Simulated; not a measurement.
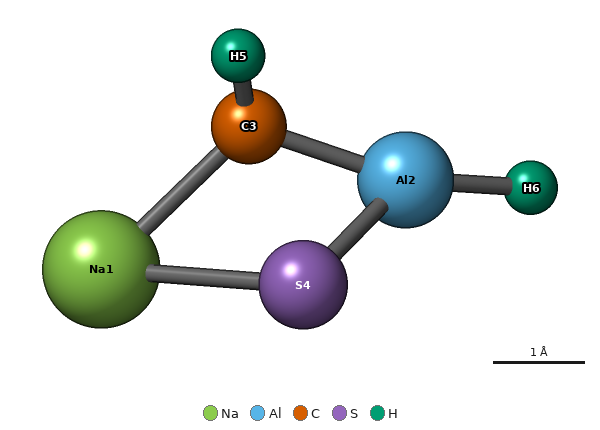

*The structure (ball-and-stick view, seen at a tilt; atoms are numbered from 1 in the order of the input). Sticks mark near contacts.*

Bond lengths as drawn: Al–C 1.86 Å, Al–H 1.58 Å, Al–S 2.16 Å, C–H 1.09 Å, C–Na 2.29 Å and Na–S 2.65 Å.

**Single-point calculation, with input and output: CH2AlNaS**

CH2AlNaS, computed with RKS B3LYP-D4/def2-TZVPP.

The geometry comes from this level: PBE0-D4/def2-TZVP.

### Input
```yaml
crystal:
  periodic: [false, false, false]
  atoms:
    - {symbol: Na, position_ang: [-2.274223, -0.239273, -0.636387]}
    - {symbol: Al, position_ang: [1.128136, -0.640862, 0.020638]}
    - {symbol: C, position_ang: [-0.163543, 0.630678, -0.417593]}
    - {symbol: S, position_ang: [-0.552623, -0.435126, 1.363978]}
    - {symbol: H, position_ang: [0.006123, 1.668798, -0.114647]}
    - {symbol: H, position_ang: [2.384236, -1.577217, -0.168879]}
basis:
  gaussian: {orbitals: def2-TZVPP}
hamiltonian: {xc: {name: B3LYP}, dispersion: d4}
```

Hardware: 2 threads of Arm Neoverse V2, 23 GiB of memory available, shared host.

Run as:
```bash
dft run in.yaml --threads 2 --pin off --events-out ev --progress --plain --max-ram 4352MiB
```

### The program's output
```
Functional definition: B3LYP
  name "B3LYP"
  cite "Stephens, Devlin, Chabalowski & Frisch, J. Phys. Chem. 98, 11623 (1994) doi:10.1021/j100096a001"
  cite "Becke, Phys. Rev. A 38, 3098 (1988) doi:10.1103/PhysRevA.38.3098"
  cite "Lee, Yang & Parr, Phys. Rev. B 37, 785 (1988) doi:10.1103/PhysRevB.37.785"
  cite "Vosko, Wilk & Nusair, Can. J. Phys. 58, 1200 (1980) doi:10.1139/p80-159"
  parameter a0 = 0.2
  parameter ax = 0.72
  parameter ac = 0.81
  exchange = (1 - a0 - ax)*slater_x + ax*b88_x + a0*exact_x
  correlation = (1 - ac)*vwn_rpa_c + ac*lyp_c
1164 factors; their error is unknown
mean field evaluation 1: about -22907.2379 eV, gradient 6.9e1 eV
mean field evaluation 2: about -22848.3443 eV, gradient 1.2e2 eV
mean field evaluation 4: about -22918.9060 eV, gradient 1.6e1 eV
mean field evaluation 8: about -22919.6293 eV, gradient 1.6e-1 eV
mean field evaluation 16: about -22919.6631 eV, gradient 3.4e-4 eV
mean field -22919.66310227 eV, -842.2820835028 hartree, gradient 1.9e-5 eV, S^2 0.000000; 0 other end points of the search recorded, 0 dependent functions left out
reference -22919.66339066 eV, -842.2820941010 hartree; 24, 24 occupied and 151, 151 virtual orbitals, 1164 factors
Total energy: -22919.91809791 eV, -842.2914544197 hartree
```

### Results in brief

| quantity | value |
| --- | --- |
| outcome | converged |
| total energy | −22919.9181 eV |
| mean-field energy | −22919.6634 eV |
| dispersion energy | −0.2547 eV |
| SCF solution under orbital rotations | stable |
| wall time | 3.5 s (CPU time 6.7 s) |
| peak memory | 0.3 GiB |
